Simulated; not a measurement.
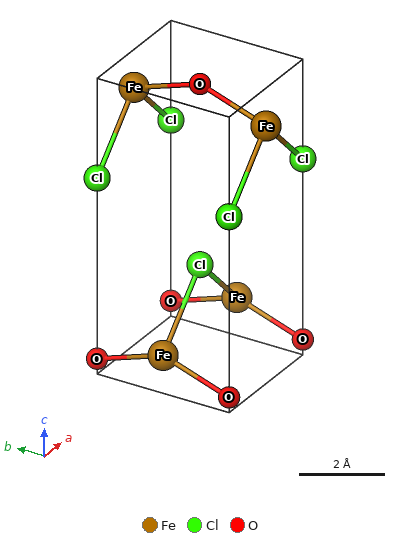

*The structure as given in the input (ball-and-stick view of the cell of the calculation, seen at an oblique angle).*

Near neighbours in the crystal (not all of them lie inside the picture): Fe has 2 Cl at 2.37 Å and 4 O at 1.94 to 2.22 Å; Cl has 2 Fe at 2.37 Å; O has 4 Fe at 1.94 to 2.22 Å.

## Geometry relaxation of FeClO (part 1 of 3)

System: FeClO (Pmmn, 6 atoms in the cell).
Method: DFT PBE+D3(BJ), scalar-relativistic, plane waves, PAW, spin-polarised.

The structure derives from an entry of the Crystallography Open Database. Figures and captions count atoms from 1; the log counts them from 0 in places.

### Input file
```yaml
crystal:
  lattice:
    - [3.3645622318, 0.0, 0.0]
    - [0.0, 3.6773707958, 0.0]
    - [0.0, 0.0, 8.010339909]
  atoms:
    - { symbol: Fe, position: [0.0, 0.5, 0.1283076227], spin: 3.89 }
    - { symbol: Fe, position: [0.5, 0.0, 0.8716925599], spin: -3.89 }
    - { symbol: Cl, position: [0.5, 0.5, 0.3372330295] }
    - { symbol: Cl, position: [0.0, 0.0, 0.6627667627] }
    - { symbol: O, position: [0.5, 0.5, 0.9483910005] }
    - { symbol: O, position: [0.0, 0.0, 0.0516090246] }
basis:
  ecutwfc: 420
  ecutrho_ratio: 4
kpoints:
  mp_grid: { grid: [8, 8, 4] }
hamiltonian:
  xc: pbe
  dispersion: d3bj
scf:
  occupations: { method: gaussian, width: 0.05 }
output:
  forces: true
  stress: true
  eigenvalues: true
  populations: true
magnetization:
  spin_polarized: true
relax:
  f_tol: 0.01
  max_steps: 40
  cell: { stress_tol: 0.1, fix: [volume] }
```

Launched with:
```bash
dft run input.yaml --threads 4 --pin off --max-ram 10240MiB --backend cpu --events-out ev --progress --plain --runs-dir out
```

### The program's output
```
Engine: dft, x86_64-unknown-linux-gnu
Pseudopotentials: kind: paw
Pseudopotential: Fe, paw, valence charge 16, recommended cutoff 420 eV (normal), Fe.paw
Pseudopotential: Cl, paw, valence charge 7, recommended cutoff 420 eV (normal), Cl.paw
Pseudopotential: O, paw, valence charge 6, recommended cutoff 420 eV (normal), O.paw
Functional definition: PBE
  parameter kappa = 0.804
  parameter beta = 0.06672455060314922
  exchange = pbe_x(kappa = kappa, mu = beta*pi^2/3)
  correlation = pbe_c(beta = beta)
Crystal: 6 atoms, lattice volume = 99.110 Å³
Basis set: ecut = 420 eV, 1953 PW (Γ), exchange–correlation on 48×50×108 points (8 copies of the dense FFT grid, shifted against one another)
Bands: 40, of which v1, the nominal top of the filled ones, is band 29 counted from 1 (28 counted from 0)
Symmetry: 4 space group operations
Space group: Pmm2 (ITA 25), of the structure as read, at distance tolerance 4.6e-5 Å
Magnetic group: BNS 59.408 (UNI 506), of the structure as read, at distance tolerance 4.6e-5 Å
k-points: 75 of 256 (time reversal used)
Non-local potential: Fe, projectors of the file, l = 0: 3, l = 1: 2, l = 2: 3, l = 3: 1
Non-local potential: Cl, projectors of the file, l = 0: 2, l = 1: 2, l = 2: 2
Non-local potential: O, projectors of the file, l = 0: 2, l = 1: 2, l = 2: 1
PAW form: soft (Blöchl's): semilocal exchange-correlation on the pseudo side does not see the compensation charge
PAW one-centre angular grid: Fe, 590 points (default); XC on 64 Gauss nodes
PAW one-centre angular grid: Cl, 110 points (default); XC on 64 Gauss nodes
PAW one-centre angular grid: O, 110 points (default); XC on 64 Gauss nodes
Initial density: superposition of atomic densities (chi_scale 0.1, normalization cell, long waves kept (reshape's long-wave potential 0.03 eV rms))
Starting moments: Σ|m| = 7.78 μB on 2 of 6 sites
Starting magnetic order: antiferromagnet; an inversion exchanges its spin sublattices: spin-degenerate at every k-point
Initial wavefunctions: pseudopotential atomic-orbital guess
Functional: x = pbe(κ = 0.804, μ = 0.2195149727645171), c = pbe(β = 0.06672455060314922)
SCF iter   1: F=—  HF=-12256.815981 eV  |F-HF|=—  |Δ(HF+E_count)|=         —  Δρ=4.05e-2 (↑4.05e-2 ↓4.05e-2)  dr2=4.29e0  dr2_m=4.92e-1  M=-0.000 μB ∫|m|=8.184 μB  β_m=0.30  ethr=3.10e-3  ⟨swp⟩=6.0  Hψ=23125  notcnv=0  defer=17
Mixer restart at iter 1: flushing history
preconditioner: auto → Kerker (q_TF=auto, 2.495 Å⁻¹)  [metal: Δε(μ)=0.005 eV  Ē_g=10.877 eV  σ=0.050 eV  W_gap=0.06  n_scr=26 (ndim 8)  ℏωp=24.2 eV  f_vac=0.076  D(μ)=4.21/eV (n_scr^D=38)]
spin=Collinear: Kerker preconditioning applied to the charge; magnetization (m = ρ↑ − ρ↓) channel mixes plain (no charge-response kernel on spin).
SCF iter   2: F=—  HF=-12256.853686 eV  |F-HF|=—  |Δ(HF+E_count)|=   3.77e-2  Δρ=2.43e-2 (↑2.43e-2 ↓2.43e-2)  dr2=1.10e0  dr2_m=3.43e-1  M=-0.000 μB ∫|m|=8.415 μB  β_m=0.42  ethr=3.10e-3  ⟨swp⟩=2.3  Hψ=10223  notcnv=0  defer=888
SCF iter   3: F=—  HF=-12256.907831 eV  |F-HF|=—  |Δ(HF+E_count)|=   5.41e-2  Δρ=1.26e-2 (↑1.26e-2 ↓1.26e-2)  dr2=3.30e-1  dr2_m=8.86e-2  M=0.000 μB ∫|m|=8.504 μB  β_m=0.59  ethr=1.89e-3  ⟨swp⟩=2.0  Hψ=7068  notcnv=0  defer=890
SCF iter   4: F=—  HF=-12256.917204 eV  |F-HF|=—  |Δ(HF+E_count)|=   9.37e-3  Δρ=4.08e-3 (↑4.08e-3 ↓4.08e-3)  dr2=7.28e-2  dr2_m=5.50e-3  M=0.000 μB ∫|m|=8.665 μB  β_m=0.71  ethr=5.69e-4  ⟨swp⟩=2.6  Hψ=10814  notcnv=0  defer=890
SCF iter   5: F=—  HF=-12256.924836 eV  |F-HF|=—  |Δ(HF+E_count)|=         —  Δρ=3.77e-3 (↑3.77e-3 ↓3.77e-3)  dr2=4.08e-2  dr2_m=5.78e-3  M=-0.000 μB ∫|m|=8.755 μB  β_m=0.71  ethr=1.25e-4  ⟨swp⟩=2.8  Hψ=9520  notcnv=0  defer=890
Mixer restart at iter 5: flushing history
SCF iter   6: F=—  HF=-12256.927833 eV  |F-HF|=—  |Δ(HF+E_count)|=   3.00e-3  Δρ=1.89e-3 (↑1.89e-3 ↓1.89e-3)  dr2=1.43e-2  dr2_m=3.13e-4  M=0.000 μB ∫|m|=8.728 μB  β_m=0.68  ethr=7.04e-5  ⟨swp⟩=2.0  Hψ=9378  notcnv=0  defer=892
SCF iter   7: F=—  HF=-12256.930717 eV  |F-HF|=—  |Δ(HF+E_count)|=   2.88e-3  Δρ=6.68e-4 (↑6.68e-4 ↓6.67e-4)  dr2=5.73e-3  dr2_m=4.42e-5  M=0.000 μB ∫|m|=8.726 μB  β_m=0.74  ethr=2.47e-5  ⟨swp⟩=2.0  Hψ=10502  notcnv=0  defer=892
SCF iter   8: F=—  HF=-12256.932166 eV  |F-HF|=—  |Δ(HF+E_count)|=   1.45e-3  Δρ=5.59e-4 (↑5.59e-4 ↓5.56e-4)  dr2=3.60e-3  dr2_m=5.34e-5  M=-0.000 μB ∫|m|=8.712 μB  β_m=0.87  ethr=9.88e-6  ⟨swp⟩=2.9  Hψ=9670  notcnv=0  defer=892
SCF iter   9: F=—  HF=-12256.932391 eV  |F-HF|=—  |Δ(HF+E_count)|=   2.25e-4  Δρ=3.56e-4 (↑3.56e-4 ↓3.45e-4)  dr2=9.54e-4  dr2_m=2.23e-5  M=-0.000 μB ∫|m|=8.711 μB  β_m=0.81  ethr=6.21e-6  ⟨swp⟩=2.0  Hψ=8269  notcnv=0  defer=892
SCF iter  10: F=—  HF=-12256.932379 eV  |F-HF|=—  |Δ(HF+E_count)|=   1.22e-5  Δρ=3.36e-4 (↑3.01e-4 ↓3.36e-4)  dr2=2.25e-4  dr2_m=4.36e-5  M=-0.000 μB ∫|m|=8.709 μB  β_m=0.91  ethr=1.64e-6  ⟨swp⟩=2.0  Hψ=9158  notcnv=0  defer=892
SCF iter  11: F=—  HF=-12256.932443 eV  |F-HF|=—  |Δ(HF+E_count)|=   6.35e-5  Δρ=8.44e-5 (↑8.44e-5 ↓6.06e-5)  dr2=2.34e-5  dr2_m=3.88e-7  M=0.000 μB ∫|m|=8.709 μB  β_m=0.87  ethr=3.89e-7  ⟨swp⟩=2.0  Hψ=8555  notcnv=0  defer=892
SCF iter  12: F=—  HF=-12256.932448 eV  |F-HF|=—  |Δ(HF+E_count)|=   5.45e-6  Δρ=6.56e-5 (↑6.56e-5 ↓5.49e-5)  dr2=1.33e-5  dr2_m=2.33e-7  M=0.000 μB ∫|m|=8.709 μB  β_m=0.76  ethr=4.04e-8  ⟨swp⟩=2.0  Hψ=9928  notcnv=0  defer=892
SCF iter  13: F=—  HF=-12256.932449 eV  |F-HF|=—  |Δ(HF+E_count)|=   7.63e-7  Δρ=3.07e-5 (↑3.07e-5 ↓2.19e-5)  dr2=3.13e-6  dr2_m=6.21e-8  M=0.000 μB ∫|m|=8.709 μB  β_m=0.88  ethr=2.30e-8  ⟨swp⟩=1.7  Hψ=7580  notcnv=0  defer=892
SCF iter  14: F=—  HF=-12256.932450 eV  |F-HF|=—  |Δ(HF+E_count)|=   8.63e-7  Δρ=7.38e-6 (↑7.38e-6 ↓7.10e-6)  dr2=2.27e-7  dr2_m=3.52e-9  M=0.000 μB ∫|m|=8.709 μB  β_m=0.94  ethr=5.39e-9  ⟨swp⟩=2.2  Hψ=8504  notcnv=0  defer=892
SCF iter  15: F=—  HF=-12256.932450 eV  |F-HF|=—  |Δ(HF+E_count)|=   1.13e-7  Δρ=2.12e-6 (↑2.12e-6 ↓1.36e-6)  dr2=1.68e-8  dr2_m=8.07e-10  M=0.000 μB ∫|m|=8.709 μB  β_m=0.97  ethr=3.92e-10  ⟨swp⟩=2.0  Hψ=8580  notcnv=0  defer=892
SCF iter  16: F=-12256.932450 eV  HF=-12256.932450 eV  |F-HF|=1.90e-8  |Δ(HF+E_count)|=   6.17e-9  Δρ=3.51e-6 (↑9.45e-7 ↓3.51e-6)  dr2=2.13e-8  dr2_m=1.88e-9  M=-0.000 μB ∫|m|=8.709 μB  ethr=2.90e-11  ⟨swp⟩=8.4  Hψ=26550  notcnv=0
WARN: dispersion: an atom stands within reach of a switch of its C6 between two reference coordination numbers of its element: through that C6 alone, e_disp changes by 0.025 eV or more while the distances to its neighbours run over a stretch of 0.05 Å that contains this geometry (sites counted from 0 in the run's list of atoms or, in a supercell that it derives, in that cell's: here a list of 6) — site 0 (Fe): coordination number 5.251 (about 4.83 to 5.68 with every neighbour 0.05 Å farther or nearer), switch near 5.393 between the references 1.648 (weight 1.00) and 9.138 (weight 0.00), e_disp changing by some 0.15 eV; site 1 (Fe): coordination number 5.251 (about 4.83 to 5.68 with every neighbour 0.05 Å farther or nearer), switch near 5.393 between the references 1.648 (weight 1.00) and 9.138 (weight 0.00), e_disp changing by some 0.15 eV; some 0.30 eV in sum. This is how the published method behaves, and the energy and the forces stay consistent. Where you compare this geometry's total energy with another's, compare their components.e_disp too, and, where the geometries are yours to choose, keep both on one side of the switch, which a site's coordination number tells: a relaxation that ends in reach of it can search the other side under relax.adjacent_minimum: search, except where no move that the cell, the constraints and the symmetry allow carries the atom there
SCF 1 converged in 16 iterations: F = -12256.932450 eV  dr2 = 2.13e-8
  greatest PAW one-centre occupation: 1.003 electrons in one spin orbital (limit 2), on the Fe atom at site 1 (counted from 0), in its partial waves of l = 1
relax step   1: F+E_penalty+E_count = -12256.93244981 eV  Δ(F+E_penalty+E_count) = +0.000e0 eV  max|allowed force component| = 3.485e-1 eV/Å  Δτ_max = 0.0000 Å  P = -2.301 GPa  Ω = 99.110 Å³  fix = [volume]  reactions: volume -2.301 GPa  (16 SCF iters, dr2 threshold 1.00e-7 eV, accepted)
Basis set: ecut = 420 eV, 1961 PW (Γ), exchange–correlation on 48×50×108 points (8 copies of the dense FFT grid, shifted against one another)
Initial density: handed on by an earlier stage of this run
Starting moments: Σ|m| = 7.78 μB on 2 of 6 sites; this step starts from the density that it was given
Initial wavefunctions: those handed on with the density
iter 1 solved again at ethr=8.89e-6 eV; its pass at ethr=3.10e-3 eV (dr2=5.16e-3 eV) is discarded
SCF iter   1: F=—  HF=-12256.671338 eV  |F-HF|=—  |Δ(HF+E_count)|=         —  Δρ=2.56e-3 (↑2.56e-3 ↓2.56e-3)  dr2=5.18e-3  dr2_m=3.01e-3  M=0.000 μB ∫|m|=8.682 μB  β_m=0.65  ethr=8.89e-6  ⟨swp⟩=2.0  Hψ=30192  notcnv=0
preconditioner: auto → Kerker (q_TF=auto, 1.957 Å⁻¹)  [metal: Δε(μ)=0.036 eV  Ē_g=11.101 eV  σ=0.050 eV  W_gap=0.37  n_scr=12 (ndim 8)  ℏωp=24.2 eV  f_vac=0.129  D(μ)=1.81/eV (n_scr^D=6)]
spin=Collinear: Kerker preconditioning applied to the charge; magnetization (m = ρ↑ − ρ↓) channel mixes plain (no charge-response kernel on spin).
SCF iter   2: F=—  HF=-12256.677137 eV  |F-HF|=—  |Δ(HF+E_count)|=   5.80e-3  Δρ=1.06e-3 (↑1.06e-3 ↓1.06e-3)  dr2=1.11e-3  dr2_m=5.20e-4  M=0.000 μB ∫|m|=8.675 μB  β_m=0.62  ethr=8.89e-6  ⟨swp⟩=2.0  Hψ=9854  notcnv=0
SCF iter   3: F=—  HF=-12256.678719 eV  |F-HF|=—  |Δ(HF+E_count)|=   1.58e-3  Δρ=5.15e-4 (↑5.15e-4 ↓5.15e-4)  dr2=2.89e-4  dr2_m=1.88e-4  M=0.000 μB ∫|m|=8.666 μB  β_m=0.74  ethr=1.91e-6  ⟨swp⟩=2.0  Hψ=10786  notcnv=0
SCF iter   4: F=—  HF=-12256.678989 eV  |F-HF|=—  |Δ(HF+E_count)|=   2.70e-4  Δρ=3.26e-4 (↑3.25e-4 ↓3.26e-4)  dr2=2.08e-4  dr2_m=7.38e-5  M=0.000 μB ∫|m|=8.659 μB  β_m=0.87  ethr=4.98e-7  ⟨swp⟩=2.5  Hψ=9677  notcnv=0
SCF iter   5: F=—  HF=-12256.679129 eV  |F-HF|=—  |Δ(HF+E_count)|=   1.40e-4  Δρ=2.32e-4 (↑2.32e-4 ↓2.31e-4)  dr2=7.42e-5  dr2_m=1.56e-5  M=0.000 μB ∫|m|=8.651 μB  β_m=0.72  ethr=3.59e-7  ⟨swp⟩=2.0  Hψ=10066  notcnv=0
SCF iter   6: F=—  HF=-12256.679105 eV  |F-HF|=—  |Δ(HF+E_count)|=   2.36e-5  Δρ=4.66e-5 (↑4.64e-5 ↓4.66e-5)  dr2=5.04e-6  dr2_m=4.18e-7  M=0.000 μB ∫|m|=8.649 μB  β_m=0.86  ethr=1.28e-7  ⟨swp⟩=2.0  Hψ=9160  notcnv=0
SCF iter   7: F=—  HF=-12256.679106 eV  |F-HF|=—  |Δ(HF+E_count)|=   1.09e-6  Δρ=1.16e-5 (↑1.16e-5 ↓9.31e-6)  dr2=5.52e-7  dr2_m=2.78e-8  M=0.000 μB ∫|m|=8.649 μB  β_m=0.93  ethr=8.68e-9  ⟨swp⟩=2.0  Hψ=8423  notcnv=0
SCF iter   8: F=—  HF=-12256.679106 eV  |F-HF|=—  |Δ(HF+E_count)|=   2.13e-7  Δρ=8.20e-6 (↑8.20e-6 ↓3.17e-6)  dr2=1.38e-7  dr2_m=9.10e-9  M=0.000 μB ∫|m|=8.648 μB  β_m=0.90  ethr=9.52e-10  ⟨swp⟩=2.0  Hψ=10279  notcnv=0
SCF iter   9: F=-12256.679106 eV  HF=-12256.679106 eV  |F-HF|=9.67e-8  |Δ(HF+E_count)|=   8.50e-9  Δρ=8.46e-6 (↑1.90e-6 ↓8.46e-6)  dr2=1.06e-7  dr2_m=1.31e-8  M=0.000 μB ∫|m|=8.648 μB  ethr=2.38e-10  ⟨swp⟩=2.1  Hψ=17188  notcnv=0
WARN: dispersion: an atom stands within reach of a switch of its C6 between two reference coordination numbers of its element: through that C6 alone, e_disp changes by 0.025 eV or more while the distances to its neighbours run over a stretch of 0.05 Å that contains this geometry (sites counted from 0 in the run's list of atoms or, in a supercell that it derives, in that cell's: here a list of 6) — site 0 (Fe): coordination number 5.432 (about 5.00 to 5.86 with every neighbour 0.05 Å farther or nearer), switch near 5.393 between the references 9.138 (weight 0.91) and 1.648 (weight 0.09), e_disp changing by some 0.15 eV; site 1 (Fe): coordination number 5.432 (about 5.00 to 5.86 with every neighbour 0.05 Å farther or nearer), switch near 5.393 between the references 9.138 (weight 0.91) and 1.648 (weight 0.09), e_disp changing by some 0.15 eV; some 0.31 eV in sum. This is how the published method behaves, and the energy and the forces stay consistent. Where you compare this geometry's total energy with another's, compare their components.e_disp too, and, where the geometries are yours to choose, keep both on one side of the switch, which a site's coordination number tells: a relaxation that ends in reach of it can search the other side under relax.adjacent_minimum: search, except where no move that the cell, the constraints and the symmetry allow carries the atom there
SCF 2 converged in 9 iterations: F = -12256.679106 eV  dr2 = 1.06e-7
  greatest PAW one-centre occupation: 1.003 electrons in one spin orbital (limit 2), on the Fe atom at site 0 (counted from 0), in its partial waves of l = 1
```

Run time: the PBE+D3(BJ) fixed-volume relaxation behind this (6 atoms in its input) took 5.4 min on 4 threads of Intel Xeon Platinum 8259CL (Skylake/Cascade Lake), with a peak memory of 0.79 GiB. The host was shared with other jobs. The program was a development build.
